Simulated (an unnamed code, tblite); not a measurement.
# The cluster Nb₂B₂: which spin state is lowest

Is the singlet the ground state of the cluster Nb₂B₂? Other spin states are computed and compared level by level.

The runs use the unnamed code, Gaussian basis; as each input shows.

The runs, in order: triplet, relaxed (GFN1-xTB, GFN2-xTB, PBE0-D4/def2-TZVP, PBE-D4/def2-TZVP, r2SCAN-D4/def2-TZVP, PBE-QIDH/def2-TZVP, HF/def2-TZVP, revPBE-D4/def2-TZVP, B97M-V/def2-TZVP, CAM-B3LYP-D4/def2-TZVP, LC-ωPBE(0.10)/def2-TZVP, LC-ωPBE(0.15)/def2-TZVP, LC-ωPBE(0.20)/def2-TZVP, LC-ωPBE(0.30)/def2-TZVP, RPA/def2-TZVP); quintet, relaxed (GFN1-xTB, GFN2-xTB, PBE0-D4/def2-TZVP, PBE-D4/def2-TZVP, r2SCAN-D4/def2-TZVP, PBE-QIDH/def2-TZVP, HF/def2-TZVP, revPBE-D4/def2-TZVP, B97M-V/def2-TZVP, CAM-B3LYP-D4/def2-TZVP, LC-ωPBE(0.10)/def2-TZVP, LC-ωPBE(0.15)/def2-TZVP, LC-ωPBE(0.20)/def2-TZVP, LC-ωPBE(0.30)/def2-TZVP, RPA/def2-TZVP); broken-symmetry singlet, at the geometry of the singlet (PBE0-D4/def2-TZVP, PBE-D4/def2-TZVP, r2SCAN-D4/def2-TZVP); the singlet's energies come from earlier runs.

2 further runs of the same task are left out: 1 that didn't finish, 1 set aside as unsound or not needed. Runs told in other sessions of the task aren't counted.

## 1. The structure

The singlet was relaxed beforehand with r2SCAN-D4/def2-TZVP. At that level it is the lowest of the isomers that a small search found.

4 atoms, charge 0, spin multiplicity 1.

Atoms are counted from 1 here; the program's logs count them from 0.

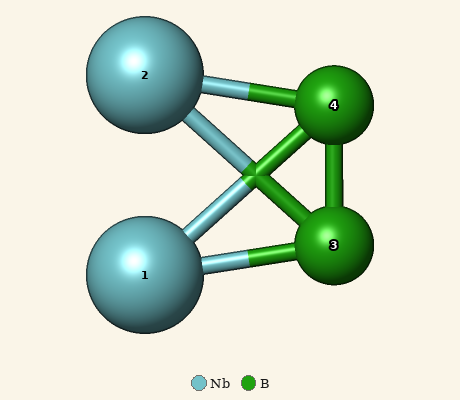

The geometry (niobium teal, boron green); atoms are numbered from 1 in the order of the file.

Nb takes a core potential in the def2 sets. No spin-orbit coupling is included.

## 2. Relaxing the triplet

The input, in.yaml:

```yaml
crystal:
  periodic: [false, false, false]
  atoms:
    - {symbol: Nb, position_ang: [0.370545, 0.033700, -1.460852]}
    - {symbol: Nb, position_ang: [-0.044353, -1.506230, 0.043676]}
    - {symbol: B, position_ang: [-0.017725, 1.275825, 0.181449]}
    - {symbol: B, position_ang: [-0.308457, 0.196705, 1.235737]}
basis:
  gaussian: {orbitals: def2-TZVP}
magnetization: {spin_polarized: true, initial_magnetization: 2}
hamiltonian: {xc: r2scan, dispersion: d4}
scf: {lower_state_search: "off"}
output: {orbitals: {seedname: orbitals}}
relax: {f_tol: 0.02, max_steps: 100}
```

Command:

```console
$ dft run in.yaml --threads 4 --pin off --events-out ev --progress --plain --max-ram 3916MiB
```

Output, shortened:

```text
Functional definition: r2SCAN
  name "r2SCAN"
  cite "Furness, Kaplan, Ning, Perdew & Sun, J. Phys. Chem. Lett. 11, 8208 (2020) doi:10.1021/acs.jpclett.0c02405"
  cite "Furness, Kaplan, Ning, Perdew & Sun, J. Phys. Chem. Lett. 11, 9248 (2020) doi:10.1021/acs.jpclett.0c03077"
  parent r2scan
[...]
974 factors; their error is unknown
[...]
mean field -4447.41328678 eV, -163.4394237242 hartree, gradient 9.3e-6 eV, S^2 2.036362; 0 other end points of the search recorded, 0 dependent functions left out
[...]
reference -4447.41331667 eV, -163.4394248226 hartree; 19, 17 occupied and 123, 125 virtual orbitals, 974 factors
[...]
relax step   9: F+E_penalty+E_count = -4448.48589063 eV  Δ(F+E_penalty+E_count) = -5.531e-5 eV  max|allowed force component| = 6.695e-3 eV/Å  Δτ_max = 0.0016 Å  (39 SCF iters, accepted)
Total energy: -4448.48591850 eV, -163.4788422128 hartree
Atom 0 at     0.313980     0.027391    -1.237946 Å, force     0.000161    -0.006695    -0.001219 eV/Å
Atom 1 at    -0.053985    -1.742055     0.061131 Å, force     0.000698     0.005682    -0.002261 eV/Å
Atom 2 at    -0.031058     1.552583     0.258291 Å, force    -0.000571     0.002507     0.002474 eV/Å
Atom 3 at    -0.228927     0.162081     0.918534 Å, force    -0.000288    -0.001494     0.001006 eV/Å
Dipole moment:     0.175118    -0.861784    -0.767055 e Å
Checks for a lower state left out: stability, starts, cluster_reference, orbital_swaps, neighbouring_geometries, increment
```

Wall time 56 s (4 threads of Arm Neoverse V1, shared host).

The steps of the relaxation:

| step | energy from step 1 (eV) | largest force component (eV/Å) |
| --- | --- | --- |
| 1 | 0.0000 | 0.8345 |
| 2 | -0.0465 | 0.1824 |
| 3 | -0.0543 | 0.4906 |
| 4 | -0.4613 | 1.7442 |
| 5 | -1.0061 | 0.9049 |
| 6 | -1.0399 | 0.3650 |
| 7 | -1.0427 | 0.1295 |
| 8 | -1.0431 | 0.0305 |
| 9 | -1.0431 | 0.0067 |

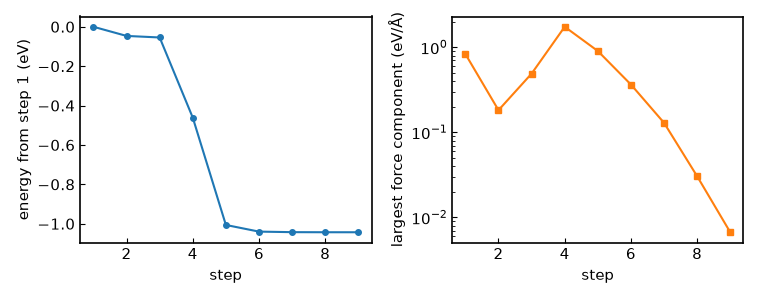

Energy and force, step by step.

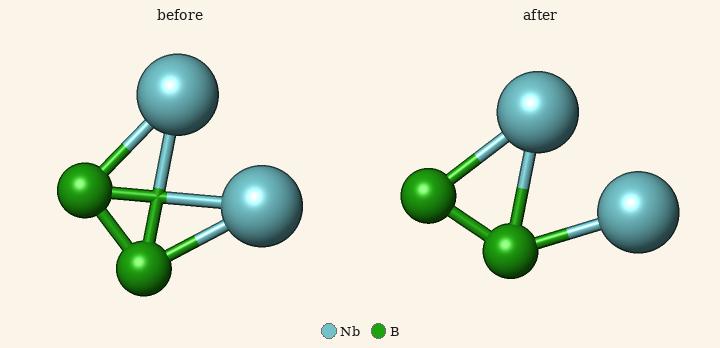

The geometry before (left) and after (right).

Distances of close pairs at the start and the end, largest changes first:

```
   bond  before (Å)  after (Å)  change (Å)
 Nb1–B4       2.786      2.228      -0.558
 Nb1–B3       2.095      2.164      +0.069
Nb1–Nb2       2.193      2.226      +0.033
  B3–B4       1.536      1.552      +0.016
 Nb2–B4       2.095      2.096      +0.000
```

Contacts that opened: Nb2–B3 2.79 to 3.30 Å.

## 3. Triplet, first pass, PBE0-D4/def2-SVP

start.molden holds the orbitals of an earlier run on this state, given as this run's starting guess.

The input, in.yaml:

```yaml
crystal:
  periodic: [false, false, false]
  atoms:
    - {symbol: Nb, position_ang: [0.313980, 0.027391, -1.237946]}
    - {symbol: Nb, position_ang: [-0.053985, -1.742055, 0.061131]}
    - {symbol: B, position_ang: [-0.031058, 1.552583, 0.258291]}
    - {symbol: B, position_ang: [-0.228927, 0.162081, 0.918534]}
basis:
  gaussian: {orbitals: def2-SVP, initial_orbitals: start.molden}
magnetization: {spin_polarized: true, initial_magnetization: 2}
hamiltonian: {xc: pbe0, dispersion: d4}
output: {orbitals: {seedname: orbitals}}
```

The command is unchanged.

Output, shortened:

```text
Functional definition: PBE0
  name "PBE0"
  cite "Adamo & Barone, J. Chem. Phys. 110, 6158 (1999) doi:10.1063/1.478522"
  cite "Perdew, Burke & Ernzerhof, Phys. Rev. Lett. 77, 3865 (1996) doi:10.1103/PhysRevLett.77.3865"
  parent pbe
[...]
952 factors; their error is unknown
[...]
mean field -4442.52673183 eV, -163.2598461420 hartree, gradient 1.9e-5 eV, S^2 2.061947; 6 other end points of the search recorded, 0 dependent functions left out
reference -4442.52676054 eV, -163.2598471970 hartree; 19, 17 occupied and 71, 73 virtual orbitals, 952 factors
Total energy: -4442.67676687 eV, -163.2653598281 hartree
```

It took 6 s on 4 threads of Arm Neoverse V1, shared host.

Report: HOMO -5.40 eV, LUMO -2.80 eV (over both spins); ⟨S²⟩ 2.062 (pure: 2.00).

## 4. Triplet, GFN1-xTB

Tight binding, by tblite at 300 K electronic temperature and without a spin-polarisation term:

```python
tblite.interface.Calculator('GFN1-xTB', numbers, positions, charge=0, uhf=2).singlepoint()
```

Energy -177.6406 eV.

## 5. Triplet, GFN2-xTB

Tight binding, by tblite at 300 K electronic temperature and without a spin-polarisation term:

```python
tblite.interface.Calculator('GFN2-xTB', numbers, positions, charge=0, uhf=2).singlepoint()
```

Energy -158.3815 eV.

## 6. Triplet, PBE0-D4/def2-TZVP

Changes to in.yaml since step 3:

```diff
@@ -8,5 +8,6 @@
 basis:
-  gaussian: {orbitals: def2-SVP, initial_orbitals: start.molden}
+  gaussian: {orbitals: def2-TZVP, initial_orbitals: start.molden}
 magnetization: {spin_polarized: true, initial_magnetization: 2}
 hamiltonian: {xc: pbe0, dispersion: d4}
+scf: {omitted_lower_state_checks: [starts]}
 output: {orbitals: {seedname: orbitals}}
```

Same command.

Output, shortened:

```text
Functional definition: PBE0
  name "PBE0"
  cite "Adamo & Barone, J. Chem. Phys. 110, 6158 (1999) doi:10.1063/1.478522"
  cite "Perdew, Burke & Ernzerhof, Phys. Rev. Lett. 77, 3865 (1996) doi:10.1103/PhysRevLett.77.3865"
  parent pbe
[...]
1080 factors; their error is unknown
[...]
mean field -4444.80469215 eV, -163.3435596398 hartree, gradient 2.8e-5 eV, S^2 2.067767; 0 other end points of the search recorded, 0 dependent functions left out
reference -4444.80472170 eV, -163.3435607256 hartree; 19, 17 occupied and 123, 125 virtual orbitals, 1080 factors
Total energy: -4444.95472803 eV, -163.3490733566 hartree
Checks for a lower state left out: starts
```

Run time: 4.6 s. Hardware: 4 threads of Arm Neoverse V1, shared host.

Report: HOMO -5.38 eV, LUMO -2.77 eV (over both spins); ⟨S²⟩ 2.068 (pure: 2.00).

## 7. Triplet, PBE-D4/def2-TZVP

Changes to in.yaml since step 6:

```diff
@@ -10,3 +10,3 @@
 magnetization: {spin_polarized: true, initial_magnetization: 2}
-hamiltonian: {xc: pbe0, dispersion: d4}
+hamiltonian: {xc: pbe, dispersion: d4}
 scf: {omitted_lower_state_checks: [starts]}
```

Same command.

Output, shortened:

```text
Functional definition: PBE
  name "PBE"
  cite "Perdew, Burke & Ernzerhof, Phys. Rev. Lett. 77, 3865 (1996) doi:10.1103/PhysRevLett.77.3865"
  parent pbe
[...]
974 factors; their error is unknown
[...]
mean field -4447.41287690 eV, -163.4394086612 hartree, gradient 2.1e-5 eV, S^2 2.019652; 0 other end points of the search recorded, 0 dependent functions left out
reference -4447.41291609 eV, -163.4394101017 hartree; 19, 17 occupied and 123, 125 virtual orbitals, 974 factors
Total energy: -4447.59090230 eV, -163.4459509742 hartree
Checks for a lower state left out: starts
```

It took 3.3 s on 4 threads of Arm Neoverse V1, shared host.

From the report: HOMO -4.44 eV, LUMO -3.82 eV (over both spins); ⟨S²⟩ 2.020 (pure: 2.00).

## 8. Triplet, r2SCAN-D4/def2-TZVP

Changes to in.yaml since step 7:

```diff
@@ -10,3 +10,3 @@
 magnetization: {spin_polarized: true, initial_magnetization: 2}
-hamiltonian: {xc: pbe, dispersion: d4}
+hamiltonian: {xc: r2scan, dispersion: d4}
 scf: {omitted_lower_state_checks: [starts]}
```

Same command.

Output, shortened:

```text
Functional definition: r2SCAN
  name "r2SCAN"
  cite "Furness, Kaplan, Ning, Perdew & Sun, J. Phys. Chem. Lett. 11, 8208 (2020) doi:10.1021/acs.jpclett.0c02405"
  cite "Furness, Kaplan, Ning, Perdew & Sun, J. Phys. Chem. Lett. 11, 9248 (2020) doi:10.1021/acs.jpclett.0c03077"
  parent r2scan
[...]
974 factors; their error is unknown
[...]
mean field -4448.45405650 eV, -163.4776713058 hartree, gradient 2.4e-5 eV, S^2 2.069069; 0 other end points of the search recorded, 0 dependent functions left out
reference -4448.45408437 eV, -163.4776723301 hartree; 19, 17 occupied and 123, 125 virtual orbitals, 974 factors
Total energy: -4448.48590866 eV, -163.4788418511 hartree
Checks for a lower state left out: starts
```

Run time: 8.5 s. Hardware: 4 threads of Arm Neoverse V1, shared host.

Report: HOMO -4.65 eV, LUMO -3.45 eV (over both spins); ⟨S²⟩ 2.069 (pure: 2.00).

## 9. Triplet, PBE-QIDH/def2-TZVP

Changes to in.yaml since step 8:

```diff
@@ -10,4 +10,3 @@
 magnetization: {spin_polarized: true, initial_magnetization: 2}
-hamiltonian: {xc: r2scan, dispersion: d4}
+hamiltonian: {xc: {name: PBE-QIDH}}
 scf: {omitted_lower_state_checks: [starts]}
-output: {orbitals: {seedname: orbitals}}
```

Launched as before.

Output, shortened:

```text
Functional definition: PBE-QIDH
  name "PBE-QIDH"
  cite "Brémond, Sancho-García, Pérez-Jiménez & Adamo, J. Chem. Phys. 141, 031101 (2014) doi:10.1063/1.4890314"
  cite "Perdew, Burke & Ernzerhof, Phys. Rev. Lett. 77, 3865 (1996) doi:10.1103/PhysRevLett.77.3865"
[...]
1107 factors; integrals over basis functions are off by at most 7.3e-4 eV
[...]
mean field -4429.21486492 eV, -162.7706440561 hartree, gradient 3.7e-6 eV, S^2 2.786603; 0 other end points of the search recorded, 0 dependent functions left out
2 core orbitals not correlated: weight in the atoms' cores, before any rotation towards them, 1.000 or more for the frozen orbitals, at most 0.000 for the correlated occupied ones
reference -4429.21487743 eV, -162.7706445157 hartree; 17, 15 occupied and 123, 125 virtual orbitals, 1107 factors
second order -32.08084744 eV of doubles, -0.00000000 eV of singles
Total energy: -4439.90849324 eV, -163.1636276484 hartree
Checks for a lower state left out: starts
```

Wall time 9.5 s (4 threads of Arm Neoverse V1, shared host).

Report: ⟨S²⟩ 2.787 (pure: 2.00). Doubts: spin contamination.

## 10. Triplet, HF/def2-TZVP

Changes to in.yaml since step 9:

```diff
@@ -10,3 +10,4 @@
 magnetization: {spin_polarized: true, initial_magnetization: 2}
-hamiltonian: {xc: {name: PBE-QIDH}}
+hamiltonian: {xc: hf}
 scf: {omitted_lower_state_checks: [starts]}
+output: {orbitals: {seedname: orbitals}}
```

Launched as before.

Output, shortened:

```text
Functional definition: HF
  name "HF"
  cite "Fock, Z. Phys. 61, 126 (1930) doi:10.1007/BF01340294"
  parent pbe
[...]
1348 factors; their error is unknown
[...]
mean field -4403.99024819 eV, -161.8436564893 hartree, gradient 8.2e-6 eV, S^2 3.832846; 0 other end points of the search recorded, 0 dependent functions left out
reference -4403.99024819 eV, -161.8436564893 hartree; 19, 17 occupied and 123, 125 virtual orbitals, 1348 factors
Total energy: -4403.99024819 eV, -161.8436564893 hartree
Checks for a lower state left out: starts
```

Run time: 4.2 s. Hardware: 4 threads of Arm Neoverse V1, shared host.

Report: HOMO -7.17 eV, LUMO -0.06 eV (over both spins); ⟨S²⟩ 3.833 (pure: 2.00). Doubts: spin contamination.

## 11. Triplet, revPBE-D4/def2-TZVP

Changes to in.yaml since step 10:

```diff
@@ -10,3 +10,3 @@
 magnetization: {spin_polarized: true, initial_magnetization: 2}
-hamiltonian: {xc: hf}
+hamiltonian: {xc: {name: revPBE}, dispersion: d4}
 scf: {omitted_lower_state_checks: [starts]}
```

Launched as before.

Output, shortened:

```text
Functional definition: revPBE
  name "revPBE"
  cite "Zhang & Yang, Phys. Rev. Lett. 80, 890 (1998) doi:10.1103/PhysRevLett.80.890"
  cite "Perdew, Burke & Ernzerhof, Phys. Rev. Lett. 77, 3865 (1996) doi:10.1103/PhysRevLett.77.3865"
[...]
974 factors; their error is unknown
[...]
mean field -4450.82965985 eV, -163.5649731187 hartree, gradient 3.5e-5 eV, S^2 2.022927; 0 other end points of the search recorded, 0 dependent functions left out
reference -4450.82970839 eV, -163.5649749024 hartree; 19, 17 occupied and 123, 125 virtual orbitals, 974 factors
Total energy: -4451.20818157 eV, -163.5788835356 hartree
Checks for a lower state left out: starts
```

Wall time 3.4 s (4 threads of Arm Neoverse V1, shared host).

HOMO -4.38 eV, LUMO -3.65 eV (over both spins); ⟨S²⟩ 2.023 (pure: 2.00).

## 12. Triplet, B97M-V/def2-TZVP

Changes to in.yaml since step 11:

```diff
@@ -10,3 +10,3 @@
 magnetization: {spin_polarized: true, initial_magnetization: 2}
-hamiltonian: {xc: {name: revPBE}, dispersion: d4}
+hamiltonian: {xc: {name: B97M-V}}
 scf: {omitted_lower_state_checks: [starts]}
```

Same command.

Output, shortened:

```text
Functional definition: B97M-V
  name "B97M-V"
  cite "Mardirossian & Head-Gordon, J. Chem. Phys. 142, 074111 (2015) doi:10.1063/1.4907719"
  cite "Becke, J. Chem. Phys. 107, 8554 (1997) doi:10.1063/1.475007"
  cite "Vydrov & Van Voorhis, J. Chem. Phys. 133, 244103 (2010) doi:10.1063/1.3521275"
  # Of w^i u^j: cxij and so on, Table III.
[...]
  gx(w, u) = cx00 + cx01*u + cx02*u^2 + (cx10 + cx11*u)*w
[...]
      + integral(e_c_pw_mod_opposite_spin*gos(b97_w_opposite, b97_u_opposite)) + vv10(b, c)
[...]
974 factors; their error is unknown
[...]
mean field -4448.49729961 eV, -163.4792604608 hartree, gradient 3.0e-5 eV, S^2 2.036506; 0 other end points of the search recorded, 0 dependent functions left out
reference -4448.49735689 eV, -163.4792625658 hartree; 19, 17 occupied and 123, 125 virtual orbitals, 974 factors
Total energy: -4448.49735689 eV, -163.4792625658 hartree
Checks for a lower state left out: starts
```

Wall time 12 s (4 threads of Arm Neoverse V1, shared host).

Report: HOMO -4.53 eV, LUMO -3.59 eV (over both spins); ⟨S²⟩ 2.037 (pure: 2.00).

## 13. Triplet, CAM-B3LYP-D4/def2-TZVP

Changes to in.yaml since step 12:

```diff
@@ -10,3 +10,3 @@
 magnetization: {spin_polarized: true, initial_magnetization: 2}
-hamiltonian: {xc: {name: B97M-V}}
+hamiltonian: {xc: {name: CAM-B3LYP}, dispersion: d4}
 scf: {omitted_lower_state_checks: [starts]}
```

Same command.

Output, shortened:

```text
Functional definition: CAM-B3LYP
  name "CAM-B3LYP"
  cite "Yanai, Tew & Handy, Chem. Phys. Lett. 393, 51 (2004) doi:10.1016/j.cplett.2004.06.011"
  cite "Iikura, Tsuneda, Yanai & Hirao, J. Chem. Phys. 115, 3540 (2001) doi:10.1063/1.1383587"
  cite "Becke, Phys. Rev. A 38, 3098 (1988) doi:10.1103/PhysRevA.38.3098"
  cite "Lee, Yang & Parr, Phys. Rev. B 37, 785 (1988) doi:10.1103/PhysRevB.37.785"
[...]
1048 factors; their error is unknown
280 factors; integrals over basis functions are off by at most 2.5e-5 eV
[...]
mean field -4442.51506818 eV, -163.2594175106 hartree, gradient 1.5e-5 eV, S^2 2.092312; 0 other end points of the search recorded, 0 dependent functions left out
reference -4442.51516587 eV, -163.2594211006 hartree; 19, 17 occupied and 123, 125 virtual orbitals, 1048 factors
Total energy: -4442.67465494 eV, -163.2652822161 hartree
Checks for a lower state left out: starts
```

It took 12 s on 4 threads of Arm Neoverse V1, shared host; peak memory 0.57 GiB.

HOMO -6.37 eV, LUMO -1.80 eV (over both spins); ⟨S²⟩ 2.092 (pure: 2.00).

## 14. Triplet, LC-ωPBE(0.10)/def2-TZVP

Changes to in.yaml since step 13:

```diff
@@ -10,3 +10,3 @@
 magnetization: {spin_polarized: true, initial_magnetization: 2}
-hamiltonian: {xc: {name: CAM-B3LYP}, dispersion: d4}
+hamiltonian: {xc: {name: LC-wPBE, parameters: {omega: 0.1/bohr}}}
 scf: {omitted_lower_state_checks: [starts]}
```

The command is unchanged.

Output, shortened:

```text
Functional definition: LC-wPBE
  name "LC-wPBE"
  cite "Vydrov & Scuseria, J. Chem. Phys. 125, 234109 (2006) doi:10.1063/1.2409292"
  cite "Heyd & Scuseria, J. Chem. Phys. 120, 7274 (2004) doi:10.1063/1.1668634"
  cite "Ernzerhof & Perdew, J. Chem. Phys. 109, 3313 (1998) doi:10.1063/1.476928"
  cite "Perdew, Burke & Ernzerhof, Phys. Rev. Lett. 77, 3865 (1996) doi:10.1103/PhysRevLett.77.3865"
  parent pbe
[...]
  with omega = 0.1/bohr from the input
[...]
974 factors; their error is unknown
82 factors; integrals over basis functions are off by at most 9.6e-6 eV
[...]
mean field -4447.66628494 eV, -163.4487212350 hartree, gradient 3.5e-5 eV, S^2 2.023843; 0 other end points of the search recorded, 0 dependent functions left out
reference -4447.66628502 eV, -163.4487212381 hartree; 19, 17 occupied and 123, 125 virtual orbitals, 974 factors
Total energy: -4447.66628502 eV, -163.4487212381 hartree
Checks for a lower state left out: starts
```

Wall time 9 s (4 threads of Arm Neoverse V1, shared host).

HOMO -5.83 eV, LUMO -2.38 eV (over both spins); ⟨S²⟩ 2.024 (pure: 2.00).

## 15. Triplet, LC-ωPBE(0.15)/def2-TZVP

Changes to in.yaml since step 14:

```diff
@@ -10,3 +10,3 @@
 magnetization: {spin_polarized: true, initial_magnetization: 2}
-hamiltonian: {xc: {name: LC-wPBE, parameters: {omega: 0.1/bohr}}}
+hamiltonian: {xc: {name: LC-wPBE, parameters: {omega: 0.15/bohr}}}
 scf: {omitted_lower_state_checks: [starts]}
```

Same command.

Output, shortened:

```text
Functional definition: LC-wPBE
  name "LC-wPBE"
  cite "Vydrov & Scuseria, J. Chem. Phys. 125, 234109 (2006) doi:10.1063/1.2409292"
  cite "Heyd & Scuseria, J. Chem. Phys. 120, 7274 (2004) doi:10.1063/1.1668634"
  cite "Ernzerhof & Perdew, J. Chem. Phys. 109, 3313 (1998) doi:10.1063/1.476928"
  cite "Perdew, Burke & Ernzerhof, Phys. Rev. Lett. 77, 3865 (1996) doi:10.1103/PhysRevLett.77.3865"
  parent pbe
[...]
  with omega = 0.15/bohr from the input
[...]
974 factors; their error is unknown
120 factors; integrals over basis functions are off by at most 4.2e-5 eV
[...]
mean field -4447.36516675 eV, -163.4376553456 hartree, gradient 1.8e-5 eV, S^2 2.035826; 0 other end points of the search recorded, 0 dependent functions left out
reference -4447.36516678 eV, -163.4376553469 hartree; 19, 17 occupied and 123, 125 virtual orbitals, 974 factors
Total energy: -4447.36516678 eV, -163.4376553469 hartree
Checks for a lower state left out: starts
```

It took 10 s on 4 threads of Arm Neoverse V1, shared host.

HOMO -6.31 eV, LUMO -1.77 eV (over both spins); ⟨S²⟩ 2.036 (pure: 2.00).

## 16. Triplet, LC-ωPBE(0.20)/def2-TZVP

Changes to in.yaml since step 15:

```diff
@@ -10,3 +10,3 @@
 magnetization: {spin_polarized: true, initial_magnetization: 2}
-hamiltonian: {xc: {name: LC-wPBE, parameters: {omega: 0.15/bohr}}}
+hamiltonian: {xc: {name: LC-wPBE, parameters: {omega: 0.2/bohr}}}
 scf: {omitted_lower_state_checks: [starts]}
```

Launched as before.

Output, shortened:

```text
Functional definition: LC-wPBE
  name "LC-wPBE"
  cite "Vydrov & Scuseria, J. Chem. Phys. 125, 234109 (2006) doi:10.1063/1.2409292"
  cite "Heyd & Scuseria, J. Chem. Phys. 120, 7274 (2004) doi:10.1063/1.1668634"
  cite "Ernzerhof & Perdew, J. Chem. Phys. 109, 3313 (1998) doi:10.1063/1.476928"
  cite "Perdew, Burke & Ernzerhof, Phys. Rev. Lett. 77, 3865 (1996) doi:10.1103/PhysRevLett.77.3865"
  parent pbe
[...]
  with omega = 0.2/bohr from the input
[...]
974 factors; their error is unknown
195 factors; integrals over basis functions are off by at most 5.0e-6 eV
[...]
mean field -4446.82565094 eV, -163.4178285053 hartree, gradient 6.6e-6 eV, S^2 2.059924; 0 other end points of the search recorded, 0 dependent functions left out
reference -4446.82565096 eV, -163.4178285060 hartree; 19, 17 occupied and 123, 125 virtual orbitals, 974 factors
Total energy: -4446.82565096 eV, -163.4178285060 hartree
Checks for a lower state left out: starts
```

It took 13 s on 4 threads of Arm Neoverse V1, shared host.

Report: HOMO -6.68 eV, LUMO -1.30 eV (over both spins); ⟨S²⟩ 2.060 (pure: 2.00).

## 17. Triplet, LC-ωPBE(0.30)/def2-TZVP

Changes to in.yaml since step 16:

```diff
@@ -10,3 +10,3 @@
 magnetization: {spin_polarized: true, initial_magnetization: 2}
-hamiltonian: {xc: {name: LC-wPBE, parameters: {omega: 0.2/bohr}}}
+hamiltonian: {xc: {name: LC-wPBE, parameters: {omega: 0.3/bohr}}}
 scf: {omitted_lower_state_checks: [starts]}
```

The command is unchanged.

Output, shortened:

```text
Functional definition: LC-wPBE
  name "LC-wPBE"
  cite "Vydrov & Scuseria, J. Chem. Phys. 125, 234109 (2006) doi:10.1063/1.2409292"
  cite "Heyd & Scuseria, J. Chem. Phys. 120, 7274 (2004) doi:10.1063/1.1668634"
  cite "Ernzerhof & Perdew, J. Chem. Phys. 109, 3313 (1998) doi:10.1063/1.476928"
  cite "Perdew, Burke & Ernzerhof, Phys. Rev. Lett. 77, 3865 (1996) doi:10.1103/PhysRevLett.77.3865"
  parent pbe
[...]
  with omega = 0.3/bohr from the input
[...]
974 factors; their error is unknown
270 factors; integrals over basis functions are off by at most 2.0e-5 eV
[...]
mean field -4445.48277096 eV, -163.3684785763 hartree, gradient 6.2e-6 eV, S^2 2.175323; 0 other end points of the search recorded, 0 dependent functions left out
reference -4445.48277097 eV, -163.3684785767 hartree; 19, 17 occupied and 123, 125 virtual orbitals, 974 factors
Total energy: -4445.48277097 eV, -163.3684785767 hartree
Checks for a lower state left out: starts
```

Wall time 10 s (4 threads of Arm Neoverse V1, shared host).

Report: HOMO -7.16 eV, LUMO -0.82 eV (over both spins); ⟨S²⟩ 2.175 (pure: 2.00). Doubts: spin contamination.

(Continued in part 2 of 3.)
